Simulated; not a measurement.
# Infrared lines of BaTe

BaTe, cubic, space group Pm3̄m (No. 221), a = 4.115 Å. Zone-centre modes computed with LDA by density-functional perturbation theory on 2 × 2 × 2 wavevectors, at the computed lattice constants. Each line is drawn with a width of 4 cm⁻¹, chosen for the plot; the lines are those of transverse modes, and the longitudinal ones of polar modes lie higher.

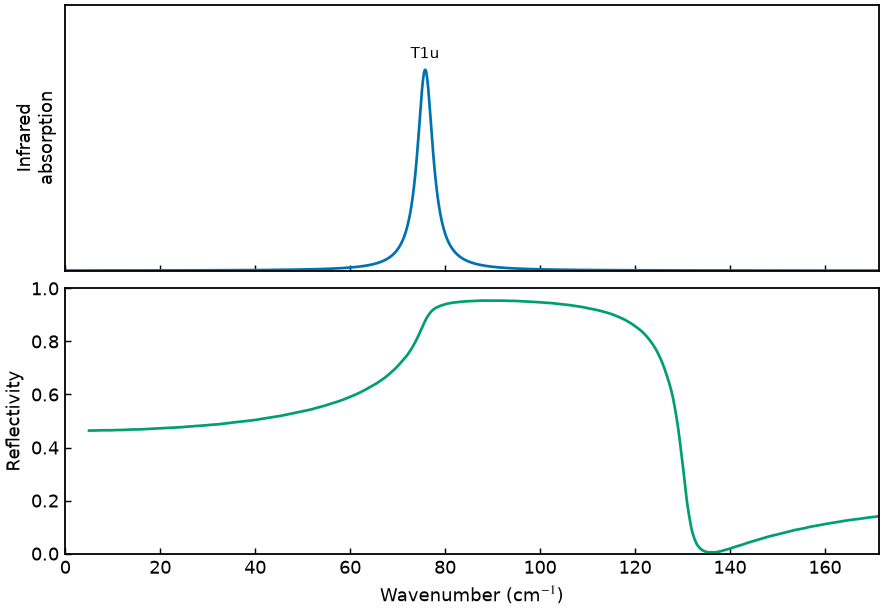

With two atoms in the primitive cell there are 3 optical modes. The two transverse ones lie at 75.8 cm⁻¹; the longitudinal one is lifted by its electric field. More than 80 % of the light is reflected from about 75 to 125 cm⁻¹: the reststrahlen band. The reflectivity treats each mode as an oscillator whose damping is assumed to be 2 % of its frequency.

This is not the usual form of BaTe, which has the space group Fm3̄m.

Run time: 44 s on 4 threads of Arm Neoverse V2, shared host (DFPT phonons, LDA, BaTe, 2 atoms, k-mesh 8×8×8, cutoff 420 eV, q-mesh 2×2×2).
